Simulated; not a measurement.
# C5H16BNSi: a spread of methods and bases

How do the results and run time of C5H16BNSi respond when the settings are drawn wide?

The runs use an electronic-structure code, Gaussian basis; the settings change from run to run.

### Step 1. The molecule

The geometry comes from an earlier relaxation with PBE0-D4 in a triple-zeta def2 set; it is a stationary point, not always the lowest conformer.

24 atoms, charge 0, spin multiplicity 1.

Atoms are counted from 1 here; the program's logs count them from 0.

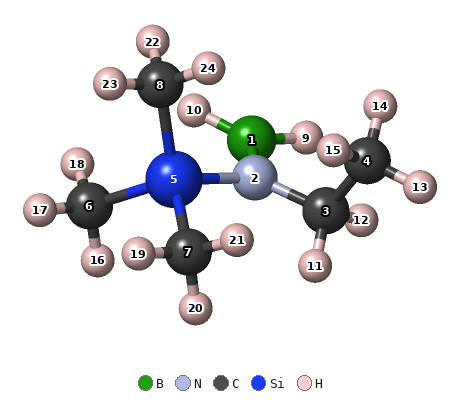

The geometry (boron green, nitrogen light blue, carbon dark grey, silicon blue, hydrogen pink); atoms are numbered from 1 in the order of the file.

### Step 2. wB97X/x2c-TZVPPall

Set apart from the defaults: high accuracy.

The input, in.yaml:

```yaml
crystal:
  periodic: [false, false, false]
  atoms:
    - {symbol: B, position_ang: [0.841402, -1.437406, -1.530624]}
    - {symbol: N, position_ang: [-0.003373, -0.876169, -0.576464]}
    - {symbol: C, position_ang: [-0.890885, -1.730191, 0.210681]}
    - {symbol: C, position_ang: [-0.334701, -2.047039, 1.586796]}
    - {symbol: Si, position_ang: [0.086730, 0.864979, -0.247439]}
    - {symbol: C, position_ang: [0.087003, 1.808203, -1.858376]}
    - {symbol: C, position_ang: [-1.418826, 1.368297, 0.744848]}
    - {symbol: C, position_ang: [1.643061, 1.240092, 0.716688]}
    - {symbol: H, position_ang: [0.803174, -2.618334, -1.746638]}
    - {symbol: H, position_ang: [1.607391, -0.734183, -2.129979]}
    - {symbol: H, position_ang: [-1.871185, -1.253855, 0.309509]}
    - {symbol: H, position_ang: [-1.044079, -2.659341, -0.343698]}
    - {symbol: H, position_ang: [-1.021647, -2.690666, 2.142038]}
    - {symbol: H, position_ang: [0.625592, -2.560599, 1.500541]}
    - {symbol: H, position_ang: [-0.177496, -1.139339, 2.174944]}
    - {symbol: H, position_ang: [-0.801835, 1.571357, -2.448611]}
    - {symbol: H, position_ang: [0.085427, 2.884514, -1.662861]}
    - {symbol: H, position_ang: [0.965191, 1.576419, -2.463374]}
    - {symbol: H, position_ang: [-1.371318, 2.442872, 0.943592]}
    - {symbol: H, position_ang: [-2.345423, 1.177837, 0.197036]}
    - {symbol: H, position_ang: [-1.483775, 0.859911, 1.709429]}
    - {symbol: H, position_ang: [2.525780, 0.929527, 0.151660]}
    - {symbol: H, position_ang: [1.732694, 2.310891, 0.920298]}
    - {symbol: H, position_ang: [1.656101, 0.711924, 1.673405]}
basis:
  gaussian: {orbitals: x2c-TZVPPall}
hamiltonian: {xc: {name: wB97X}}
accuracy: high
```

On the command line:

```sh
$ dft run in.yaml --threads 4 --pin off --events-out ev --progress --plain --max-ram 66560MiB --backend cuda --devices 0, --max-vram 37GiB
```

The log of the run:

```text
Functional definition: wB97X
  name "wB97X"
  cite "Chai & Head-Gordon, J. Chem. Phys. 128, 084106 (2008) doi:10.1063/1.2834918"
  cite "Becke, J. Chem. Phys. 107, 8554 (1997) doi:10.1063/1.475007"
  parameter omega = 0.3/bohr
  parameter cx = 0.157706
  parameter cx1 = 0.726479
  parameter cx2 = 1.04760
  parameter cx3 = -5.70635
  parameter cx4 = 13.2794
  parameter css1 = -4.33879
  parameter css2 = 18.2308
  parameter css3 = -31.7430
  parameter css4 = 17.2901
  parameter cos1 = 2.37031
  parameter cos2 = -11.3995
  parameter cos3 = 6.58405
  parameter cos4 = -3.78132
  # The coefficients of nought are those of the uniform gas.
  exchange = spin_sum(e_x_unif_sr(omega)*poly(b97_u_x, 1 - cx, cx1, cx2, cx3, cx4)) + cx*exact_x_sr(omega)
      + exact_x_lr(omega)
  correlation = spin_sum(e_c_pw_same_spin*poly(b97_u_same, 1, css1, css2, css3, css4))
      + integral(e_c_pw_opposite_spin*poly(b97_u_opposite, 1, cos1, cos2, cos3, cos4))
8875 factors; integrals over basis functions are off by at most 2.2e-7 eV
865 factors; integrals over basis functions are off by at most 2.6e-9 eV
mean field evaluation 1: about -15502.8689 eV, gradient 7.0e1 eV
mean field evaluation 2: about -15506.9706 eV, gradient 5.6e1 eV
mean field evaluation 4: about -15513.4756 eV, gradient 2.9e0 eV
mean field evaluation 8: about -15513.6422 eV, gradient 2.1e-1 eV
mean field evaluation 16: about -15513.6424 eV, gradient 8.3e-5 eV
mean field -15513.64235890 eV, -570.1158411653 hartree, gradient 3.2e-8 eV, S^2 0.000000; 0 other end points of the search recorded, 0 dependent functions left out
reference -15513.64235389 eV, -570.1158409808 hartree; 36, 36 occupied and 447, 447 virtual orbitals, 8875 factors
Total energy: -15513.64235389 eV, -570.1158409808 hartree
Relativity: scalar
```

Run time: 22 s. Hardware: 1 × H100 (card shared with other runs) with 4 threads of AMD EPYC 7R13, shared host; peak host memory 2.5 GiB.

### Step 3. PBE-QIDH/ANO-RCC-VTZP

Set apart from the defaults: a point charge of 0.50 e beside it.

Changes to in.yaml since step 2:

```diff
@@ -28,4 +28,4 @@
 basis:
-  gaussian: {orbitals: x2c-TZVPPall}
-hamiltonian: {xc: {name: wB97X}}
-accuracy: high
+  gaussian: {orbitals: ANO-RCC-VTZP, point_charges: [{charge: 0.50, position_ang: [5.707, 0.828, 0.889]}]}
+hamiltonian: {xc: {name: PBE-QIDH}}
+output: {forces: true}
```

Launched as before.

The log of the run:

```text
Functional definition: PBE-QIDH
  name "PBE-QIDH"
  cite "Brémond, Sancho-García, Pérez-Jiménez & Adamo, J. Chem. Phys. 141, 031101 (2014) doi:10.1063/1.4890314"
  cite "Perdew, Burke & Ernzerhof, Phys. Rev. Lett. 77, 3865 (1996) doi:10.1103/PhysRevLett.77.3865"
  parameter a = 3^(-1/3)
  parameter c = 1/3
  exchange = (1 - a)*pbe_x + a*exact_x
  correlation = (1 - c)*pbe_c + c*(mp2_os + mp2_ss)
2638 factors; integrals over basis functions are off by at most 1.3e-3 eV
mean field evaluation 1: about -15476.5708 eV, gradient 6.4e1 eV
mean field evaluation 2: about -15476.7271 eV, gradient 6.4e1 eV
mean field evaluation 4: about -15486.0055 eV, gradient 7.6e0 eV
mean field evaluation 8: about -15486.1369 eV, gradient 3.7e-1 eV
mean field evaluation 16: about -15486.1373 eV, gradient 1.7e-4 eV
mean field -15486.13731014 eV, -569.1050492668 hartree, gradient 3.9e-6 eV, S^2 0.000000; 0 other end points of the search recorded, 0 dependent functions left out
12 core orbitals not correlated: weight in the atoms' cores, before any rotation towards them, 1.000 or more for the frozen orbitals, at most 0.000 for the correlated occupied ones
reference -15486.13733566 eV, -569.1050502045 hartree; 24, 24 occupied and 432, 432 virtual orbitals, 2638 factors
second order -41.15877100 eV of doubles, -0.00000000 eV of singles
the calculation of the forces begins
Total energy: -15499.85692599 eV, -569.6092358498 hartree
Relativity: scalar
Atom 0 at     0.841402    -1.437406    -1.530624 Å, force    -0.018202    -0.112978    -0.046637 eV/Å
Atom 1 at    -0.003373    -0.876169    -0.576464 Å, force     0.084635     0.107814     0.103667 eV/Å
Atom 2 at    -0.890885    -1.730191     0.210681 Å, force    -0.143601    -0.078987    -0.021328 eV/Å
Atom 3 at    -0.334701    -2.047039     1.586796 Å, force     0.046489    -0.006731     0.056873 eV/Å
Atom 4 at     0.086730     0.864979    -0.247439 Å, force    -0.354853    -0.111790    -0.181199 eV/Å
Atom 5 at     0.087003     1.808203    -1.858376 Å, force     0.079593     0.052860    -0.030842 eV/Å
Atom 6 at    -1.418826     1.368297     0.744848 Å, force     0.018974     0.031138     0.084079 eV/Å
Atom 7 at     1.643061     1.240092     0.716688 Å, force     0.265405     0.082787     0.196200 eV/Å
Atom 8 at     0.803174    -2.618334    -1.746638 Å, force     0.018770     0.158269     0.029324 eV/Å
Atom 9 at     1.607391    -0.734183    -2.129979 Å, force    -0.054691    -0.044981     0.074345 eV/Å
Atom 10 at    -1.871185    -1.253855     0.309509 Å, force     0.192682    -0.077287    -0.018340 eV/Å
Atom 11 at    -1.044079    -2.659341    -0.343698 Å, force     0.038652     0.174779     0.099797 eV/Å
Atom 12 at    -1.021647    -2.690666     2.142038 Å, force     0.124296     0.118077    -0.106683 eV/Å
Atom 13 at     0.625592    -2.560599     1.500541 Å, force    -0.167586     0.069714    -0.001507 eV/Å
Atom 14 at    -0.177496    -1.139339     2.174944 Å, force    -0.041994    -0.135477    -0.100023 eV/Å
Atom 15 at    -0.801835     1.571357    -2.448611 Å, force     0.155791     0.030951     0.121129 eV/Å
Atom 16 at     0.085427     2.884514    -1.662861 Å, force    -0.008880    -0.169135    -0.037625 eV/Å
Atom 17 at     0.965191     1.576419    -2.463374 Å, force    -0.147783     0.040552     0.074913 eV/Å
Atom 18 at    -1.371318     2.442872     0.943592 Å, force    -0.017851    -0.167089    -0.032072 eV/Å
Atom 19 at    -2.345423     1.177837     0.197036 Å, force     0.179651     0.025236     0.075179 eV/Å
Atom 20 at    -1.483775     0.859911     1.709429 Å, force     0.002358     0.077875    -0.156056 eV/Å
Atom 21 at     2.525780     0.929527     0.151660 Å, force    -0.142393     0.015919    -0.005250 eV/Å
Atom 22 at     1.732694     2.310891     0.920298 Å, force    -0.035105    -0.156518    -0.033397 eV/Å
Atom 23 at     1.656101     0.711924     1.673405 Å, force    -0.039135     0.075780    -0.140804 eV/Å
Dipole moment:    -0.422476     0.122672     0.230743 e Å
```

Wall time 23 s (1 × H100 (card shared with other runs) with 4 threads of AMD EPYC 7R13, shared host); peak host memory 4.5 GiB.

Largest force 0.414 eV/Å, dipole 2.39 D.

### Step 4. PBE-QIDH/STO-3G

Options: the search for lower states set to off.

Changes to in.yaml since step 3:

```diff
@@ -28,4 +28,4 @@
 basis:
-  gaussian: {orbitals: ANO-RCC-VTZP, point_charges: [{charge: 0.50, position_ang: [5.707, 0.828, 0.889]}]}
+  gaussian: {orbitals: STO-3G}
 hamiltonian: {xc: {name: PBE-QIDH}}
-output: {forces: true}
+scf: {lower_state_search: off}
```

On the command line:

```sh
$ dft run in.yaml --threads 4 --pin off --events-out ev --progress --plain --max-ram 66560MiB --backend cpu
```

The log of the run:

```text
Functional definition: PBE-QIDH
  name "PBE-QIDH"
  cite "Brémond, Sancho-García, Pérez-Jiménez & Adamo, J. Chem. Phys. 141, 031101 (2014) doi:10.1063/1.4890314"
  cite "Perdew, Burke & Ernzerhof, Phys. Rev. Lett. 77, 3865 (1996) doi:10.1103/PhysRevLett.77.3865"
  parameter a = 3^(-1/3)
  parameter c = 1/3
  exchange = (1 - a)*pbe_x + a*exact_x
  correlation = (1 - c)*pbe_c + c*(mp2_os + mp2_ss)
these checks for a lower state are left out or cut short: stability, starts, cluster_reference, orbital_swaps, neighbouring_geometries, increment
818 factors; integrals over basis functions are off by at most 5.1e-5 eV
mean field evaluation 1: about -15281.9855 eV, gradient 1.8e1 eV
mean field evaluation 2: about -15282.1720 eV, gradient 1.8e1 eV
mean field evaluation 4: about -15283.3910 eV, gradient 2.5e0 eV
mean field evaluation 8: about -15283.4077 eV, gradient 1.4e-2 eV
mean field -15283.40774305 eV, -561.6548750912 hartree, gradient 6.2e-6 eV, S^2 0.000000; 0 other end points of the search recorded, 0 dependent functions left out
12 core orbitals not correlated: weight in the atoms' cores, before any rotation towards them, 0.999 or more for the frozen orbitals, at most 0.000 for the correlated occupied ones
reference -15283.40775340 eV, -561.6548754715 hartree; 24, 24 occupied and 24, 24 virtual orbitals, 818 factors
second order -12.39270368 eV of doubles, -0.00000000 eV of singles
Total energy: -15287.53865462 eV, -561.8066832915 hartree
Checks for a lower state left out: stability, starts, cluster_reference, orbital_swaps, neighbouring_geometries, increment
```

Wall time 0.91 s (4 threads of AMD EPYC 7R13, shared host); peak memory 1.2 GiB.

### Step 5. PBE-QIDH/STO-3G

Set apart from the defaults: coordinates scaled by 0.96.

The input, in.yaml:

```yaml
crystal:
  periodic: [false, false, false]
  atoms:
    - {symbol: B, position_ang: [0.807746, -1.379910, -1.469400]}
    - {symbol: N, position_ang: [-0.003238, -0.841123, -0.553405]}
    - {symbol: C, position_ang: [-0.855250, -1.660983, 0.202254]}
    - {symbol: C, position_ang: [-0.321313, -1.965157, 1.523324]}
    - {symbol: Si, position_ang: [0.083261, 0.830380, -0.237541]}
    - {symbol: C, position_ang: [0.083523, 1.735875, -1.784041]}
    - {symbol: C, position_ang: [-1.362073, 1.313565, 0.715054]}
    - {symbol: C, position_ang: [1.577339, 1.190488, 0.688021]}
    - {symbol: H, position_ang: [0.771047, -2.513601, -1.676773]}
    - {symbol: H, position_ang: [1.543096, -0.704816, -2.044780]}
    - {symbol: H, position_ang: [-1.796338, -1.203700, 0.297129]}
    - {symbol: H, position_ang: [-1.002316, -2.552968, -0.329950]}
    - {symbol: H, position_ang: [-0.980781, -2.583040, 2.056357]}
    - {symbol: H, position_ang: [0.600568, -2.458175, 1.440520]}
    - {symbol: H, position_ang: [-0.170397, -1.093766, 2.087946]}
    - {symbol: H, position_ang: [-0.769762, 1.508503, -2.350667]}
    - {symbol: H, position_ang: [0.082010, 2.769134, -1.596346]}
    - {symbol: H, position_ang: [0.926583, 1.513362, -2.364839]}
    - {symbol: H, position_ang: [-1.316465, 2.345157, 0.905848]}
    - {symbol: H, position_ang: [-2.251606, 1.130724, 0.189155]}
    - {symbol: H, position_ang: [-1.424424, 0.825514, 1.641052]}
    - {symbol: H, position_ang: [2.424749, 0.892345, 0.145594]}
    - {symbol: H, position_ang: [1.663386, 2.218455, 0.883486]}
    - {symbol: H, position_ang: [1.589857, 0.683447, 1.606469]}
basis:
  gaussian: {orbitals: STO-3G}
hamiltonian: {xc: {name: PBE-QIDH}}
output: {forces: true}
```

Same command.

The log of the run:

```text
Functional definition: PBE-QIDH
  name "PBE-QIDH"
  cite "Brémond, Sancho-García, Pérez-Jiménez & Adamo, J. Chem. Phys. 141, 031101 (2014) doi:10.1063/1.4890314"
  cite "Perdew, Burke & Ernzerhof, Phys. Rev. Lett. 77, 3865 (1996) doi:10.1103/PhysRevLett.77.3865"
  parameter a = 3^(-1/3)
  parameter c = 1/3
  exchange = (1 - a)*pbe_x + a*exact_x
  correlation = (1 - c)*pbe_c + c*(mp2_os + mp2_ss)
819 factors; integrals over basis functions are off by at most 5.7e-5 eV
mean field evaluation 1: about -15281.1902 eV, gradient 1.7e1 eV
mean field evaluation 2: about -15281.4108 eV, gradient 1.7e1 eV
mean field evaluation 4: about -15282.4457 eV, gradient 1.9e0 eV
mean field evaluation 8: about -15282.4553 eV, gradient 9.6e-3 eV
mean field -15282.45525078 eV, -561.6198716460 hartree, gradient 2.9e-6 eV, S^2 0.000000; 0 other end points of the search recorded, 0 dependent functions left out
12 core orbitals not correlated: weight in the atoms' cores, before any rotation towards them, 0.999 or more for the frozen orbitals, at most 0.000 for the correlated occupied ones
reference -15282.45526081 eV, -561.6198720145 hartree; 24, 24 occupied and 24, 24 virtual orbitals, 819 factors
second order -11.45919073 eV of doubles, -0.00000000 eV of singles
the calculation of the forces begins
mean field evaluation 16: about -15282.2466 eV, gradient 2.3e-1 eV
Total energy: -15286.27499105 eV, -561.7602445118 hartree
Atom 0 at     0.807746    -1.379910    -1.469400 Å, force     1.301614    -0.996466    -1.493433 eV/Å
Atom 1 at    -0.003238    -0.841123    -0.553405 Å, force     1.093389     1.045166    -1.210024 eV/Å
Atom 2 at    -0.855250    -1.660983     0.202254 Å, force    -1.485710    -0.594301    -0.318975 eV/Å
Atom 3 at    -0.321313    -1.965157     1.523324 Å, force     0.449774    -0.365061     1.481103 eV/Å
Atom 4 at     0.083261     0.830380    -0.237541 Å, force    -0.123632     0.738641     0.321241 eV/Å
Atom 5 at     0.083523     1.735875    -1.784041 Å, force    -0.038805    -0.059324     0.161727 eV/Å
Atom 6 at    -1.362073     1.313565     0.715054 Å, force     0.207812     0.013969    -0.113238 eV/Å
Atom 7 at     1.577339     1.190488     0.688021 Å, force    -0.147292    -0.075459    -0.084768 eV/Å
Atom 8 at     0.771047    -2.513601    -1.676773 Å, force     0.052233    -0.443679    -0.150792 eV/Å
Atom 9 at     1.543096    -0.704816    -2.044780 Å, force     0.328312     0.203022    -0.283089 eV/Å
Atom 10 at    -1.796338    -1.203700     0.297129 Å, force    -2.218981     0.925934     0.284681 eV/Å
Atom 11 at    -1.002316    -2.552968    -0.329950 Å, force    -0.416596    -2.091303    -1.079546 eV/Å
Atom 12 at    -0.980781    -2.583040     2.056357 Å, force    -1.310951    -1.279573     1.108216 eV/Å
Atom 13 at     0.600568    -2.458175     1.440520 Å, force     1.894673    -1.049684    -0.129188 eV/Å
Atom 14 at    -0.170397    -1.093766     2.087946 Å, force     0.303112     1.737999     1.169744 eV/Å
Atom 15 at    -0.769762     1.508503    -2.350667 Å, force    -1.541143    -0.357077    -1.104281 eV/Å
Atom 16 at     0.082010     2.769134    -1.596346 Å, force    -0.012009     1.877618     0.258759 eV/Å
Atom 17 at     0.926583     1.513362    -2.364839 Å, force     1.561799    -0.370672    -1.127330 eV/Å
Atom 18 at    -1.316465     2.345157     0.905848 Å, force    -0.011747     1.873815     0.393051 eV/Å
Atom 19 at    -2.251606     1.130724     0.189155 Å, force    -1.644839    -0.319561    -0.916175 eV/Å
Atom 20 at    -1.424424     0.825514     1.641052 Å, force    -0.136251    -0.873032     1.686824 eV/Å
Atom 21 at     2.424749     0.892345     0.145594 Å, force     1.616786    -0.507269    -0.932380 eV/Å
Atom 22 at     1.663386     2.218455     0.883486 Å, force     0.187943     1.846063     0.371245 eV/Å
Atom 23 at     1.589857     0.683447     1.606469 Å, force     0.090511    -0.879765     1.706630 eV/Å
Dipole moment:    -0.251447     0.254860     0.334929 e Å
```

Run time: 3.5 s. Hardware: 4 threads of AMD EPYC 7R13, shared host; peak memory 1.2 GiB.

Largest force 2.421 eV/Å, dipole 2.35 D.

### Step 6. SVWN5/cc-pVDZ

Set apart from the defaults: charge +1, multiplicity 2, atoms shaken by 0.15 Å, relativity set to none.

The input, in.yaml:

```yaml
crystal:
  periodic: [false, false, false]
  atoms:
    - {symbol: B, position_ang: [0.895933, -1.108755, -1.654127]}
    - {symbol: N, position_ang: [-0.061146, -0.876113, -0.414550]}
    - {symbol: C, position_ang: [-0.891066, -1.857486, 0.461030]}
    - {symbol: C, position_ang: [-0.491771, -2.176669, 1.505444]}
    - {symbol: Si, position_ang: [-0.088693, 0.864522, -0.227594]}
    - {symbol: C, position_ang: [0.196053, 1.754190, -1.777990]}
    - {symbol: C, position_ang: [-1.273316, 1.240930, 0.805346]}
    - {symbol: C, position_ang: [1.457049, 1.417652, 0.545053]}
    - {symbol: H, position_ang: [0.611779, -2.651770, -1.816876]}
    - {symbol: H, position_ang: [1.728775, -0.814412, -1.907585]}
    - {symbol: H, position_ang: [-1.785926, -1.174038, 0.309839]}
    - {symbol: H, position_ang: [-1.062182, -2.490501, -0.479649]}
    - {symbol: H, position_ang: [-1.250241, -2.857941, 2.185163]}
    - {symbol: H, position_ang: [0.362602, -2.572943, 1.464009]}
    - {symbol: H, position_ang: [-0.044768, -1.113264, 2.389267]}
    - {symbol: H, position_ang: [-0.735434, 1.623171, -2.540340]}
    - {symbol: H, position_ang: [-0.101850, 2.933397, -1.821431]}
    - {symbol: H, position_ang: [0.944035, 1.591994, -2.350625]}
    - {symbol: H, position_ang: [-1.417275, 2.367694, 0.768946]}
    - {symbol: H, position_ang: [-2.378007, 1.086443, 0.219344]}
    - {symbol: H, position_ang: [-1.434516, 0.952275, 1.575607]}
    - {symbol: H, position_ang: [2.208533, 1.013617, -0.089179]}
    - {symbol: H, position_ang: [1.590755, 2.514137, 0.952596]}
    - {symbol: H, position_ang: [1.692718, 0.655345, 1.604170]}
basis:
  gaussian: {orbitals: cc-pVDZ}
total_charge: 1
magnetization: {spin_polarized: true, initial_magnetization: 1}
hamiltonian: {xc: {name: SVWN5}, pseudopotentials: {relativity: none}}
output: {forces: true}
```

Launched as before.

The log of the run:

```text
Functional definition: SVWN5
  name "SVWN5"
  cite "Dirac, Proc. Camb. Phil. Soc. 26, 376 (1930) doi:10.1017/S0305004100016108"
  cite "Slater, Phys. Rev. 81, 385 (1951) doi:10.1103/PhysRev.81.385"
  cite "Vosko, Wilk & Nusair, Can. J. Phys. 58, 1200 (1980) doi:10.1139/p80-159"
  exchange = slater_x
  correlation = vwn5_c
2418 factors; their error is unknown
mean field evaluation 1: about -15309.8739 eV, gradient 1.0e2 eV
mean field evaluation 2: about -15046.3679 eV, gradient 2.1e2 eV
mean field evaluation 4: about -15353.5002 eV, gradient 4.8e1 eV
mean field evaluation 8: about -15365.4379 eV, gradient 3.0e0 eV
mean field evaluation 16: about -15365.4311 eV, gradient 2.3e-2 eV
mean field evaluation 32: about -15365.4311 eV, gradient 2.9e-5 eV
mean field -15365.43107765 eV, -564.6691770403 hartree, gradient 2.9e-5 eV, S^2 0.753141; 6 other end points of the search recorded, 0 dependent functions left out
the calculation of the forces begins
reference -15365.43112347 eV, -564.6691787244 hartree; 36, 35 occupied and 160, 161 virtual orbitals, 2418 factors
Total energy: -15365.43112347 eV, -564.6691787244 hartree
Atom 0 at     0.895933    -1.108755    -1.654127 Å, force   -16.506108    -9.474390     8.471166 eV/Å
Atom 1 at    -0.061146    -0.876113    -0.414550 Å, force     4.376303     0.499900    -3.185432 eV/Å
Atom 2 at    -0.891066    -1.857486     0.461030 Å, force    -8.885136     8.540806   -24.720396 eV/Å
Atom 3 at    -0.491771    -2.176669     1.505444 Å, force     0.949440    -1.930324    24.740080 eV/Å
Atom 4 at    -0.088693     0.864522    -0.227594 Å, force     3.685985    -1.027892    -2.747519 eV/Å
Atom 5 at     0.196053     1.754190    -1.777990 Å, force    -9.760930     3.986033     0.637938 eV/Å
Atom 6 at    -1.273316     1.240930     0.805346 Å, force    -5.682809     9.856837   -15.964586 eV/Å
Atom 7 at     1.457049     1.417652     0.545053 Å, force     2.155811    -0.763947     5.851996 eV/Å
Atom 8 at     0.611779    -2.651770    -1.816876 Å, force     0.333486     2.758195    -0.464262 eV/Å
Atom 9 at     1.728775    -0.814412    -1.907585 Å, force    13.151892     5.580639    -4.462166 eV/Å
Atom 10 at    -1.785926    -1.174038     0.309839 Å, force    -0.553036    -0.535676     0.813167 eV/Å
Atom 11 at    -1.062182    -2.490501    -0.479649 Å, force    -0.139872    -1.192853     1.345883 eV/Å
Atom 12 at    -1.250241    -2.857941     2.185163 Å, force     1.692726     1.489209    -1.405425 eV/Å
Atom 13 at     0.362602    -2.572943     1.464009 Å, force     7.901110    -4.335248     0.169218 eV/Å
Atom 14 at    -0.044768    -1.113264     2.389267 Å, force    -1.567700    -2.436812    -2.200467 eV/Å
Atom 15 at    -0.735434     1.623171    -2.540340 Å, force     1.373063    -0.679496     1.209175 eV/Å
Atom 16 at    -0.101850     2.933397    -1.821431 Å, force     1.315231    -2.010749     1.011723 eV/Å
Atom 17 at     0.944035     1.591994    -2.350625 Å, force     6.460047    -1.242014    -4.223084 eV/Å
Atom 18 at    -1.417275     2.367694     0.768946 Å, force     0.441267    -0.463549     0.467152 eV/Å
Atom 19 at    -2.378007     1.086443     0.219344 Å, force     2.238709    -0.084683     1.113709 eV/Å
Atom 20 at    -1.434516     0.952275     1.575607 Å, force    -3.251114    -7.014396    18.486961 eV/Å
Atom 21 at     2.208533     1.013617    -0.089179 Å, force     1.633226     0.056362    -1.190599 eV/Å
Atom 22 at     1.590755     2.514137     0.952596 Å, force    -0.400562    -1.636315    -1.142006 eV/Å
Atom 23 at     1.692718     0.655345     1.604170 Å, force    -0.961028     2.060366    -2.612227 eV/Å
Dipole moment:    -0.141751    -0.022195    -0.053606 e Å
```

Run time: 7 s. Hardware: 4 threads of AMD EPYC 7R13, shared host; peak memory 1.2 GiB.

Largest force 27.622 eV/Å, ⟨S²⟩ 0.753.

(Part 1 of 2 ends here.)
